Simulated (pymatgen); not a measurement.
# Reading strain from powder lines: MgAu₂F₈

MgAu₂F₈ (space group P2₁/c, No. 14); a = 5.489 Å, b = 5.521 Å, c = 10.792 Å and β = 109.4°. Kinematic patterns for Co Kα₁ radiation (1.7890 Å), computed for this cell and for copies with all axes scaled by +0.5 % and +1.0 %.

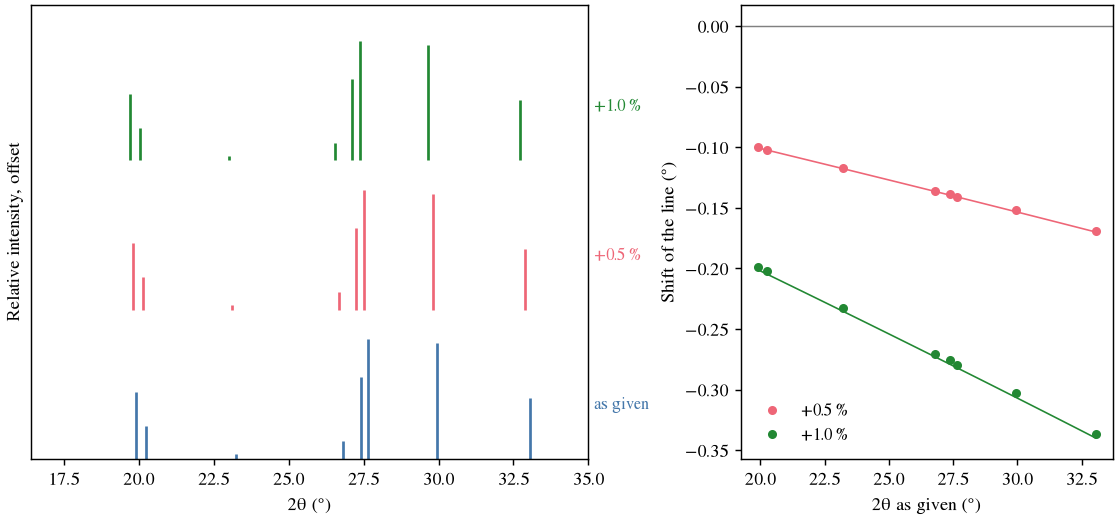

When every axis grows by 1.0 %, (100) at 19.90° moves by −0.20° and (102) at 33.05° by −0.34°. Differentiating Bragg's law gives Δ(2θ) = −2 tan θ · Δd/d (the curves on the right), so the same strain shifts lines at high angles most. That's why lattice constants are best taken from them.

Measured cost of the runs behind these results (pymatgen, X-ray powder pattern, MgAu2F8): 3 runs, 2.1 to 2.2 s each, on 1 thread of Arm Neoverse N1, shared host.
